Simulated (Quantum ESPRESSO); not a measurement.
## Strain and the band edges of KI

Aim: how do the band edges of KI move and split under small strains? The cell was relaxed beforehand at this level; its volume lies 11.4 % under that of the starting entry.

Program: Quantum ESPRESSO 7.5. Level of theory: DFT LDA, scalar-relativistic, plane waves, PseudoDojo norm-conserving pseudopotentials. Results are calculated unless marked as measured.

**1. Starting point**

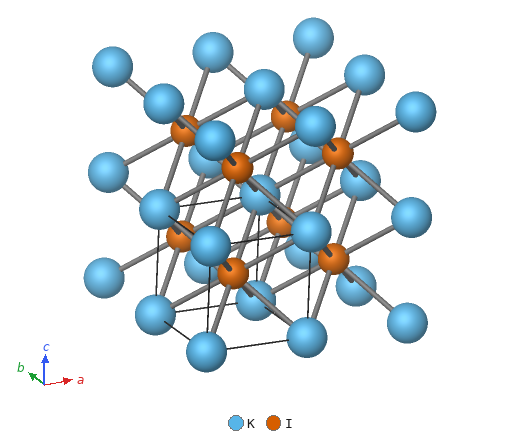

The cell as given, slightly off an axis (potassium blue, iodine orange). 2×2×2 cells are drawn. Some periodic images of atoms are drawn too.

**2. Ground state**

The self-consistent density of the unstrained cell, on which its band runs build.

Contents of scf.in:

```
&control
   calculation = 'scf'
   prefix = 'x'
   outdir = './tmp'
   pseudo_dir = './pseudo'
   tprnfor = .true.
   tstress = .true.
/
&system
   ibrav = 0
   nat = 2
   ntyp = 2
   ecutwfc = 72.0
   occupations = 'fixed'
   nbnd = 10
/
&electrons
   conv_thr = 1.0d-12
   mixing_beta = 0.7
   electron_maxstep = 100
/
ATOMIC_SPECIES
 K      39.0983  K.upf
 I     126.9045  I.upf
CELL_PARAMETERS angstrom
     4.120998031    0.000000000    0.000000000
     0.000000000    4.120998031    0.000000000
     0.000000000    0.000000000    4.120998031
ATOMIC_POSITIONS crystal
 K      0.000000000   0.000000000   0.000000000
 I      0.500000000   0.500000000   0.500000000
K_POINTS automatic
 6 6 6 0 0 0
```

Started as:

```bash
> OMP_NUM_THREADS=1 mpirun -n 4 pw.x -nk 4 -in scf.in > scf.out
```

The program printed:

```text
Program PWSCF v.7.5

     This program is part of the open-source Quantum ESPRESSO suite
     for quantum simulation of materials; please cite
         "P. Giannozzi et al., J. Phys.:Condens. Matter 21 395502 (2009);
         "P. Giannozzi et al., J. Phys.:Condens. Matter 29 465901 (2017);
         "P. Giannozzi et al., J. Chem. Phys. 152 154105 (2020);
     in publications or presentations arising from this work. More details at

     Message from routine setup:
[...]
Total force =     0.000000     Total SCF correction =     0.000000

     Computing stress (Cartesian axis) and pressure

          total   stress  (Ry/bohr**3)                   (kbar)     P=       -0.04
  -0.00000024   0.00000000   0.00000000           -0.04        0.00        0.00
   0.00000000  -0.00000024   0.00000000            0.00       -0.04        0.00
   0.00000000   0.00000000  -0.00000024            0.00        0.00       -0.04

     Writing all to output data dir ./tmp/x.save/ :
     XML data file, charge density, pseudopotentials, collected wavefunctions

   JOB DONE.
[key lines of the parts left out:]
!    total energy              =     -86.08570374 Ry
convergence has been achieved in   9 iterations
```

The job ended after 5.9 s (4 MPI ranks of Arm Neoverse V1, shared host; peak memory 0.08 GiB).

Numbers from this step:

| Property | Result |
| --- | --- |
| free energy | -1171.2557 eV |
| energy per atom | -585.6278 eV |
| volume per atom | 34.99 Å³ |
| pressure | -0.004 GPa |
| gap on the ground-state mesh | 3.318 eV |

At this level the gap is 3.32 eV on the k-mesh of the self-consistent run, which can miss the band edges.

**3. Curvature at the band edges**

Central differences along 13 directions give the curvature at each extremum. Two step lengths are used, which the caption names.

Contents of bands.in:

```
&control
  verbosity = 'high'
   calculation = 'bands'
   prefix = 'x'
   outdir = './tmp'
   pseudo_dir = './pseudo'
/
&system
  nbnd = 16
   ibrav = 0
   nat = 2
   ntyp = 2
   ecutwfc = 72.0
   occupations = 'fixed'
/
&electrons
  diago_full_acc = .true.
  diago_thr_init = 1.0d-9
   conv_thr = 1.0d-12
   mixing_beta = 0.7
   electron_maxstep = 100
/
ATOMIC_SPECIES
 K      39.0983  K.upf
 I     126.9045  I.upf
CELL_PARAMETERS angstrom
     4.120998031    0.000000000    0.000000000
     0.000000000    4.120998031    0.000000000
     0.000000000    0.000000000    4.120998031
ATOMIC_POSITIONS crystal
 K      0.000000000   0.000000000   0.000000000
 I      0.500000000   0.500000000   0.500000000
K_POINTS crystal
 159
   0.000000000  0.000000000  0.000000000 1
   0.005247018  0.000000000  0.000000000 1
   0.000000000  0.005247018  0.000000000 1
   0.000000000  0.000000000  0.005247018 1
   0.003710202  0.003710202  0.000000000 1
   0.003710202 -0.003710202  0.000000000 1
   0.003710202  0.000000000  0.003710202 1
   0.003710202  0.000000000 -0.003710202 1
      [... 151 more points cut here ...]
```

Started as:

```bash
> OMP_NUM_THREADS=1 mpirun -n 4 pw.x -nk 4 -in bands.in > bands.out
```

The program printed:

```text
[banner, memory and clock lines left out]
Program PWSCF v.7.5

     Atomic positions and unit cell read from directory:
     ./tmp/x.save/

     Message from routine setup:
     using ibrav=0 with symmetry is DISCOURAGED, use correct ibrav instead

     G-vector sticks info

     bravais-lattice index     =            0
     lattice parameter (alat)  =       7.7876  a.u.
     unit-cell volume          =     472.2846 (a.u.)^3
     number of atoms/cell      =            2
     number of atomic types    =            2
     number of electrons       =        16.00
[...]
k = 0.0052 0.0000 0.0000 (  4945 PWs)   bands (ev):

   -25.2511  -8.9004  -8.9003  -8.9003  -7.8985   3.2870   3.2881   3.2881
[...]
k = 0.0000 0.0052 0.0000 (  4945 PWs)   bands (ev):

[...]
k = 0.0000 0.0000 0.0052 (  4945 PWs)   bands (ev):

[...]
[... levels at further points cut ...]
          k = 0.0303-0.5303-0.5303 (  4844 PWs)   bands (ev):

   -25.2334  -9.0422  -9.0386  -8.8667  -7.4207   1.6514   1.6639   3.6917
     7.3073   9.2945  10.3031  10.3279  12.8740  12.9704  13.5165  13.8019

     XML data file, pseudopotentials, collected wavefunctions
```

Run time: 43 s. Hardware: 4 MPI ranks; peak memory 0.08 GiB; 2.9 min of CPU time.

This step gave:

```
gap                             : 3.318 eV
least direct gap at the extrema : 3.527 eV
```

Principal masses from central differences at 0.008 and 0.03 1/Å; none where several bands meet, where no mass tensor could be fitted or where the gap at the point is too small for a parabola; 0.04 and 0.08 1/Å away from Γ, extrapolated to zero step, since the plane-wave count jumps with k. Band extrema:

| band | point | k1 | k2 | k3 | valleys in the zone | degeneracy | E - E_VBM (eV) | direct gap there (eV) | m1 (m_e) | m2 (m_e) | m3 (m_e) | DOS mass of one valley (m_e) | conductivity mass (m_e) | non-parabolicity (1/eV) |
| --- | --- | --- | --- | --- | --- | --- | --- | --- | --- | --- | --- | --- | --- | --- |
| conduction | Γ | 0 | 0 | 0 | 1 | 1 | 3.318 | 3.758 | 0.261 | 0.261 | 0.261 | 0.261 | 0.261 | - |
| conduction | M | 0 | 0.5 | 0.5 | 3 | 1 | 3.527 | 3.527 | 0.404 | 0.404 | 0.646 | 0.472 | 0.461 | - |
| valence | M | 0 | 0.5 | 0.5 | 3 | 1 | 0 | 3.527 | 0.285 | 2.04 | 2.04 | 1.06 | 0.668 | - |

The refined gap is 3.318 eV, within a few meV of the value on the ground-state mesh. Spin–orbit coupling is left out, and with these heavy atoms it can move the edges and change the masses.

**4. Ground state of the strained cell: uniform, +1 %**

Uniform scaling of the cell gives the volume potentials and the stiffness against it.

The cell differs from the one that the last finished run ended in (a 4.121 → 4.162 Å, b 4.121 → 4.162 Å, c 4.121 → 4.162 Å).

scf.in: that of step 2 with these lines changed.

```diff
@@ -17,3 +17,3 @@
 &electrons
-   conv_thr = 1.0d-12
+   conv_thr = 1.0d-10
    mixing_beta = 0.7
@@ -25,5 +25,5 @@
 CELL_PARAMETERS angstrom
-     4.120998031    0.000000000    0.000000000
-     0.000000000    4.120998031    0.000000000
-     0.000000000    0.000000000    4.120998031
+     4.162208011    0.000000000    0.000000000
+     0.000000000    4.162208011    0.000000000
+     0.000000000    0.000000000    4.162208011
 ATOMIC_POSITIONS crystal
@@ -32,2 +32,2 @@
 K_POINTS automatic
- 6 6 6 0 0 0
+ 4 4 4 0 0 0
```

Started as:

```bash
> OMP_NUM_THREADS=1 mpirun -n 4 pw.x -nk 4 -in scf.in > scf.out
```

The program printed:

```text
[banner, memory and clock lines left out]
Program PWSCF v.7.5

     Message from routine setup:
     using ibrav=0 with symmetry is DISCOURAGED, use correct ibrav instead

     G-vector sticks info

     bravais-lattice index     =            0
     lattice parameter (alat)  =       7.8654  a.u.
     unit-cell volume          =     486.5953 (a.u.)^3
     number of atoms/cell      =            2
     number of atomic types    =            2
     number of electrons       =        16.00
[...]
atom    2 type  2   force =     0.00000000    0.00000000    0.00000000

     Total force =     0.000000     Total SCF correction =     0.000000

     Computing stress (Cartesian axis) and pressure

          total   stress  (Ry/bohr**3)                   (kbar)     P=       -4.35
  -0.00002956   0.00000000   0.00000000           -4.35        0.00        0.00
   0.00000000  -0.00002956   0.00000000            0.00       -4.35        0.00
   0.00000000   0.00000000  -0.00002956            0.00        0.00       -4.35

     XML data file, charge density, pseudopotentials, collected wavefunctions
[key lines of the parts left out:]
!    total energy              =     -86.08445052 Ry
convergence has been achieved in   7 iterations
```

Elapsed: 3.2 s, on 4 MPI ranks; peak memory 0.23 GiB.

A gap read on the k-mesh alone can miss the band edges.

**5. Strained cell: uniform, +1 %**

The levels at the band extrema in this cell.

Contents of bands.in:

```
&control
  verbosity = 'high'
   calculation = 'bands'
   prefix = 'x'
   outdir = './tmp'
   pseudo_dir = './pseudo'
/
&system
  nbnd = 14
   ibrav = 0
   nat = 2
   ntyp = 2
   ecutwfc = 72.0
   occupations = 'fixed'
/
&electrons
  diago_full_acc = .true.
  diago_thr_init = 1.0d-9
   conv_thr = 1.0d-10
   mixing_beta = 0.7
   electron_maxstep = 100
/
ATOMIC_SPECIES
 K      39.0983  K.upf
 I     126.9045  I.upf
CELL_PARAMETERS angstrom
     4.162208011    0.000000000    0.000000000
     0.000000000    4.162208011    0.000000000
     0.000000000    0.000000000    4.162208011
ATOMIC_POSITIONS crystal
 K      0.000000000   0.000000000   0.000000000
 I      0.500000000   0.500000000   0.500000000
K_POINTS crystal
 7
   0.000000000  0.000000000  0.000000000 1
   0.000000000  0.500000000  0.500000000 1
   0.500000000  0.000000000  0.500000000 1
   0.500000000  0.500000000  0.000000000 1
   0.000000000  0.500000000  0.500000000 1
   0.500000000  0.000000000  0.500000000 1
   0.500000000  0.500000000  0.000000000 1
```

Started as:

```bash
> OMP_NUM_THREADS=1 mpirun -n 4 pw.x -nk 4 -in bands.in > bands.out
```

The program printed:

```text
[banner, memory and clock lines left out]
Program PWSCF v.7.5

     Atomic positions and unit cell read from directory:
     ./tmp/x.save/

     Message from routine setup:
     using ibrav=0 with symmetry is DISCOURAGED, use correct ibrav instead

     G-vector sticks info

     bravais-lattice index     =            0
     lattice parameter (alat)  =       7.8654  a.u.
     unit-cell volume          =     486.5953 (a.u.)^3
     number of atoms/cell      =            2
     number of atomic types    =            2
     number of electrons       =        16.00
[...]
k = 0.5000 0.0000 0.5000 (  5056 PWs)   bands (ev):

   -25.5406  -9.3298  -9.3298  -9.1730  -7.6440   1.4558   1.4558   3.4467
     7.0032   8.9522  10.0374  10.0374  12.6766  12.6766

          k = 0.5000 0.5000 0.0000 (  5056 PWs)   bands (ev):

   -25.5406  -9.3298  -9.3298  -9.1730  -7.6440   1.4558   1.4558   3.4467
     7.0032   8.9522  10.0374  10.0374  12.6766  12.6766

     [... levels at further points cut ...]
          k = 0.5000 0.5000 0.0000 (  5056 PWs)   bands (ev):

   -25.5406  -9.3298  -9.3298  -9.1730  -7.6440   1.4558   1.4558   3.4467
     7.0032   8.9522  10.0374  10.0374  12.6766  12.6766

     XML data file, pseudopotentials, collected wavefunctions
```

Wall time 2.5 s (4 MPI ranks); peak memory 0.23 GiB; 9.5 s of CPU time.

From the highest filled level of the list; bands 1 to 8 are filled. Levels at the listed points:

| k1 | k2 | k3 | band 6 (eV) | band 7 (eV) | band 8 (eV) | band 9 (eV) | band 10 (eV) | band 11 (eV) |
| --- | --- | --- | --- | --- | --- | --- | --- | --- |
| 0 | 0 | 0 | -0.4222 | -0.4222 | -0.4222 | 3.22 | 4.347 | 4.347 |
| 0 | 0.5 | 0.5 | -1.991 | -1.991 | 0 | 3.557 | 5.505 | 6.591 |
| 0.5 | 0 | 0.5 | -1.991 | -1.991 | 0 | 3.557 | 5.505 | 6.591 |
| 0.5 | 0.5 | 0 | -1.991 | -1.991 | 0 | 3.557 | 5.505 | 6.591 |
| 0 | 0.5 | 0.5 | -1.991 | -1.991 | 0 | 3.557 | 5.505 | 6.591 |
| 0.5 | 0 | 0.5 | -1.991 | -1.991 | 0 | 3.557 | 5.505 | 6.591 |
| 0.5 | 0.5 | 0 | -1.991 | -1.991 | 0 | 3.557 | 5.505 | 6.591 |

**6. Ground state of the strained cell: uniform, -1 %**

The same strain reversed: the difference of the two runs gives the linear term.

The cell differs from the one that the last finished run ended in (a 4.162 → 4.080 Å, b 4.162 → 4.080 Å, c 4.162 → 4.080 Å).

scf.in: that of step 4 with these lines changed.

```diff
@@ -25,5 +25,5 @@
 CELL_PARAMETERS angstrom
-     4.162208011    0.000000000    0.000000000
-     0.000000000    4.162208011    0.000000000
-     0.000000000    0.000000000    4.162208011
+     4.079788051    0.000000000    0.000000000
+     0.000000000    4.079788051    0.000000000
+     0.000000000    0.000000000    4.079788051
 ATOMIC_POSITIONS crystal
```

Started as:

```bash
> OMP_NUM_THREADS=1 mpirun -n 4 pw.x -nk 4 -in scf.in > scf.out
```

The program printed:

```text
[banner, memory and clock lines left out]
Program PWSCF v.7.5

     Message from routine setup:
     using ibrav=0 with symmetry is DISCOURAGED, use correct ibrav instead

     G-vector sticks info

     bravais-lattice index     =            0
     lattice parameter (alat)  =       7.7097  a.u.
     unit-cell volume          =     458.2573 (a.u.)^3
     number of atoms/cell      =            2
     number of atomic types    =            2
     number of electrons       =        16.00
[...]
atom    2 type  2   force =     0.00000000    0.00000000    0.00000000

     Total force =     0.000000     Total SCF correction =     0.000000

     Computing stress (Cartesian axis) and pressure

          total   stress  (Ry/bohr**3)                   (kbar)     P=        7.38
   0.00005017   0.00000000   0.00000000            7.38        0.00        0.00
   0.00000000   0.00005017   0.00000000            0.00        7.38        0.00
   0.00000000   0.00000000   0.00005017            0.00        0.00        7.38

     XML data file, charge density, pseudopotentials, collected wavefunctions
[key lines of the parts left out:]
!    total energy              =     -86.08421199 Ry
convergence has been achieved in   7 iterations
```

Elapsed: 3.2 s, on 4 MPI ranks; peak memory 0.23 GiB.

The run ends at a pressure of 0.74 GPa.

**7. Strained cell: uniform, -1 %**

bands.in: that of step 5 with these lines changed.

```diff
@@ -26,5 +26,5 @@
 CELL_PARAMETERS angstrom
-     4.162208011    0.000000000    0.000000000
-     0.000000000    4.162208011    0.000000000
-     0.000000000    0.000000000    4.162208011
+     4.079788051    0.000000000    0.000000000
+     0.000000000    4.079788051    0.000000000
+     0.000000000    0.000000000    4.079788051
 ATOMIC_POSITIONS crystal
```

Started as:

```bash
> OMP_NUM_THREADS=1 mpirun -n 4 pw.x -nk 4 -in bands.in > bands.out
```

The program printed:

```text
[banner, memory and clock lines left out]
Program PWSCF v.7.5

     Atomic positions and unit cell read from directory:
     ./tmp/x.save/

     Message from routine setup:
     using ibrav=0 with symmetry is DISCOURAGED, use correct ibrav instead

     G-vector sticks info

     bravais-lattice index     =            0
     lattice parameter (alat)  =       7.7097  a.u.
     unit-cell volume          =     458.2573 (a.u.)^3
     number of atoms/cell      =            2
     number of atomic types    =            2
     number of electrons       =        16.00
[...]
k = 0.5000 0.0000 0.5000 (  4684 PWs)   bands (ev):

   -24.9279  -8.7536  -8.7536  -8.5586  -7.1677   1.8791   1.8791   4.0435
     7.5168   9.5558  10.5838  10.5838  13.5857  13.5857

          k = 0.5000 0.5000 0.0000 (  4684 PWs)   bands (ev):

   -24.9279  -8.7536  -8.7536  -8.5586  -7.1677   1.8791   1.8791   4.0435
     7.5168   9.5558  10.5838  10.5838  13.5857  13.5857

     [... levels at further points cut ...]
          k = 0.5000 0.5000 0.0000 (  4684 PWs)   bands (ev):

   -24.9279  -8.7536  -8.7536  -8.5586  -7.1677   1.8791   1.8791   4.0435
     7.5168   9.5558  10.5838  10.5838  13.5857  13.5857

     XML data file, pseudopotentials, collected wavefunctions
```

The job ended after 2.5 s (4 MPI ranks; peak memory 0.23 GiB).

From the highest filled level of the list; bands 1 to 8 are filled. Levels at the listed points:

| k1 | k2 | k3 | band 6 (eV) | band 7 (eV) | band 8 (eV) | band 9 (eV) | band 10 (eV) | band 11 (eV) |
| --- | --- | --- | --- | --- | --- | --- | --- | --- |
| 0 | 0 | 0 | -0.4592 | -0.4592 | -0.4592 | 3.407 | 4.185 | 4.185 |
| 0 | 0.5 | 0.5 | -2.164 | -2.164 | 0 | 3.473 | 5.512 | 6.54 |
| 0.5 | 0 | 0.5 | -2.164 | -2.164 | 0 | 3.473 | 5.512 | 6.54 |
| 0.5 | 0.5 | 0 | -2.164 | -2.164 | 0 | 3.473 | 5.512 | 6.54 |
| 0 | 0.5 | 0.5 | -2.164 | -2.164 | 0 | 3.473 | 5.512 | 6.54 |
| 0.5 | 0 | 0.5 | -2.164 | -2.164 | 0 | 3.473 | 5.512 | 6.54 |
| 0.5 | 0.5 | 0 | -2.164 | -2.164 | 0 | 3.473 | 5.512 | 6.54 |

**8. Ground state of the strained cell: along z, +1 %**

A stretch along z lowers the symmetry: it can split degenerate edges and shift valleys on the z axis against those on x and y.

The cell differs from the one that the last finished run ended in (a 4.080 → 4.121 Å, b 4.080 → 4.121 Å, c 4.080 → 4.162 Å).

scf.in: that of step 6 with these lines changed.

```diff
@@ -25,5 +25,5 @@
 CELL_PARAMETERS angstrom
-     4.079788051    0.000000000    0.000000000
-     0.000000000    4.079788051    0.000000000
-     0.000000000    0.000000000    4.079788051
+     4.120998031    0.000000000    0.000000000
+     0.000000000    4.120998031    0.000000000
+     0.000000000    0.000000000    4.162208011
 ATOMIC_POSITIONS crystal
```

Started as:

```bash
> OMP_NUM_THREADS=1 mpirun -n 4 pw.x -nk 4 -in scf.in > scf.out
```

The program printed:

```text
[banner, memory and clock lines left out]
Program PWSCF v.7.5

     Message from routine setup:
     using ibrav=0 with symmetry is DISCOURAGED, use correct ibrav instead

     G-vector sticks info

     bravais-lattice index     =            0
     lattice parameter (alat)  =       7.7876  a.u.
     unit-cell volume          =     477.0075 (a.u.)^3
     number of atoms/cell      =            2
     number of atomic types    =            2
     number of electrons       =        16.00
[...]
atom    2 type  2   force =     0.00000000    0.00000000    0.00000000

     Total force =     0.000000     Total SCF correction =     0.000000

     Computing stress (Cartesian axis) and pressure

          total   stress  (Ry/bohr**3)                   (kbar)     P=       -0.82
   0.00000277   0.00000000   0.00000000            0.41        0.00        0.00
   0.00000000   0.00000277   0.00000000            0.00        0.41        0.00
   0.00000000   0.00000000  -0.00002232            0.00        0.00       -3.28

     XML data file, charge density, pseudopotentials, collected wavefunctions
[key lines of the parts left out:]
!    total energy              =     -86.08457776 Ry
convergence has been achieved in   7 iterations
```

Wall time 4.8 s (4 MPI ranks); peak memory 0.23 GiB; 19 s of CPU time.

The run ends at a pressure of -0.08 GPa.

[end of part 1 of 2]

[Launcher and loader lines and one remark on files are left out of these logs.]

[Logs are printed without paths, hosts, clocks, repeated set-up lines and the standing remarks that a program may print on its own settings, such as how far it seeks lower states.]

[Hosts, paths, dates, database ids (printed as entryN), source tags and the programs' standing remarks are cut or masked in the printed files.]
